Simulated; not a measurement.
# CaCr₂O₄: which moments are parallel?

CaCr₂O₄, orthorhombic, space group Pmmn (No. 59). Collinear spins, PBEsol+U. Arrows show the moments; their direction in space is only a way to draw them. Other atoms are drawn small. Thin lines mark a cell that repeats in the calculation.

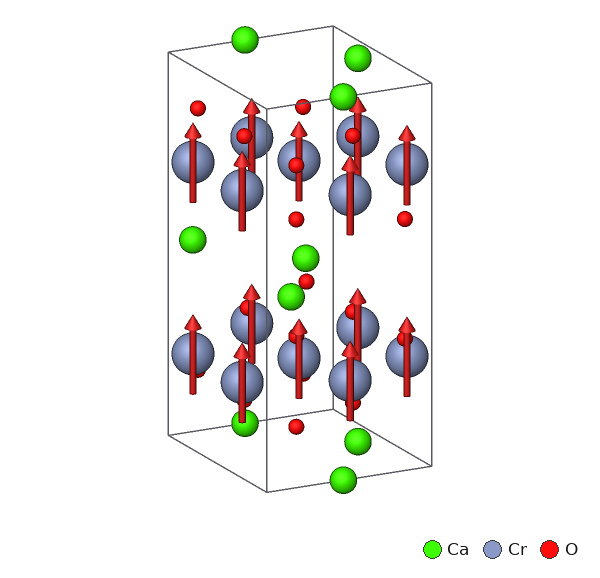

The Cr atoms carry 2.44 μB each, as the program attributes them to the atoms. All Cr moments point the same way: the order is ferromagnetic. Whether this order is the lowest in energy takes runs of other orders to tell.

Measured cost: 3.2 s on 1 × NVIDIA GB200 (shared by up to 2 runs) with 32 threads of Arm Neoverse V2, shared host (SCF, PBEsol+U, spin-polarised, CaCr2O4, 28 atoms, k-mesh 4×2×6, cutoff 420 eV).
